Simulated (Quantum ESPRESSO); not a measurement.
# Ca₂Si: zone-centre modes as displacements

Ca₂Si, cubic, space group Fm3̄m (No. 225); a = 7.001 Å. The arrows show how the atoms move in two of the vibrations at the zone centre; half a period later all arrows turn round. Modes computed with LDA in Quantum ESPRESSO (a plane-wave cutoff of 680 eV and 8 × 8 × 8 k-points), at the computed lattice constants.

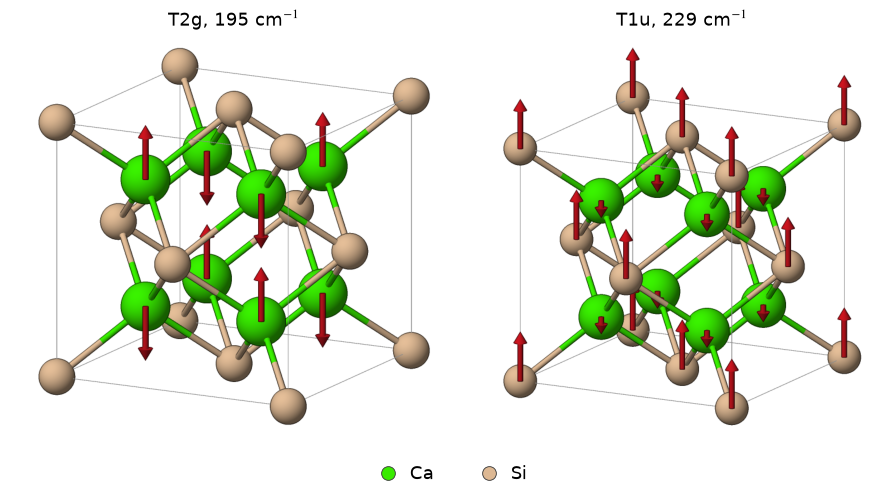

- The T2g mode at 195 cm⁻¹ is threefold, so the motion can also point elsewhere; in it only Ca atoms move. It absorbs no infrared light.
- The T1u mode at 229 cm⁻¹ is threefold, so the motion can also point elsewhere; in it Si has 74 % of the kinetic energy. It absorbs infrared light.
- The electric field that a polar vibration sets up near the zone centre splits off a longitudinal mode at a higher frequency, which isn't drawn here.

Whether Ca₂Si takes this structure at room conditions isn't tested here.

Measured cost of this study's runs, whether or not they are used above (LDA, Ca2Si, 3 atoms, k-mesh 8×8×8, cutoff 50 Ry), on shared hosts:

| program | run | hardware | wall time |
| --- | --- | --- | --- |
| Quantum ESPRESSO's pw.x | SCF | 4 MPI ranks of Arm Neoverse V1 | 28 s |
| Quantum ESPRESSO's ph.x | phonons by linear response | 4 MPI ranks of Arm Neoverse V1 | 8 min |
| Quantum ESPRESSO's dynmat.x | zone-centre modes, IR and Raman | 1 thread of Arm Neoverse V1 | 0.46 s |

Each time is that of one step. Some steps read the files of earlier runs, which need not all be listed here.

[This study's Quantum ESPRESSO runs used version 7.5.]
